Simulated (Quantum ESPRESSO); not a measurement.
# The crystal structure of SiS₂

SiS₂ in the orthorhombic space group Ibam, a = 5.543 Å, b = 9.480 Å and c = 5.549 Å. Cell and atoms were relaxed with vdW-DF in Quantum ESPRESSO.

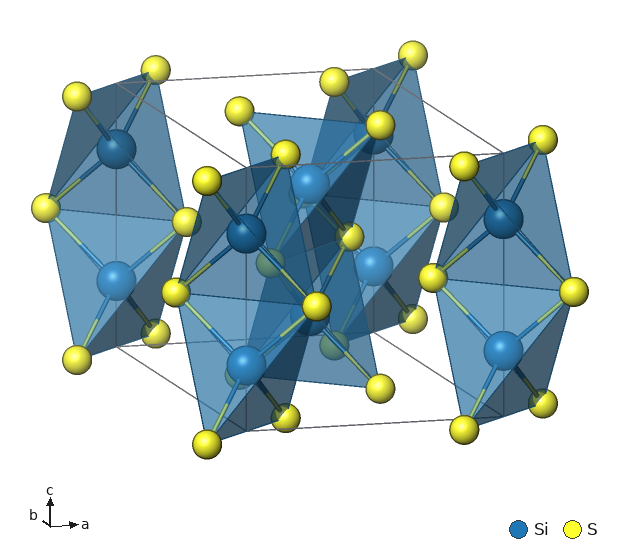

The Si atoms sit inside the shaded polyhedra. Thin lines mark the conventional cell. Atoms beyond the cell are drawn where they complete the neighbours of those inside.

Around each Si lie four S, at the corners of a distorted tetrahedron, 2.15 Å away. The SiS₄ tetrahedra share edges with one another. Each S is bound to two Si. The bonds drawn link the atoms into chains.

With 4 formula units in a cell of 291.6 Å³ the density is 2.10 g/cm³.

The run (Quantum ESPRESSO's pw.x, cell relaxation, vdW-DF-cx, SiS2, 6 atoms, k-mesh 4×4×4, cutoff 612.3 eV) took 5.4 min on 4 MPI ranks of Intel Xeon Platinum 8375C at 2.90GHz (Ice Lake), shared host.

[This study's Quantum ESPRESSO runs used version 7.5.]
